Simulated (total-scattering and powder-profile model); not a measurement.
# CaNi₂: G(r) from the crystal structure

CaNi₂ (space group Fd3̄m, No. 227), a = 7.125 Å (computed by DFT). G(r) = 4πr(ρ(r) − ρ₀) was simulated for X-rays from the atoms' positions and thermal motion, cut at Q = 22 Å⁻¹ as a measurement would be.

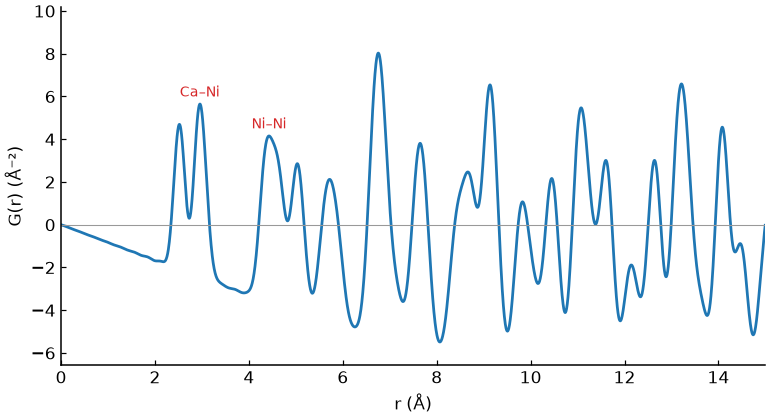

Ni–Ni pairs make the first peak, at 2.52 Å. In the structure Ni has six Ni neighbours at 2.52 Å. Next come Ca–Ni pairs at 2.95 Å. Below the first distance there are no pairs, so G(r) falls along −4πρ₀r, here with ρ₀ = 0.066 atoms/Å³; the ripples on that line and between the peaks come from the cut at Q = 22 Å⁻¹.
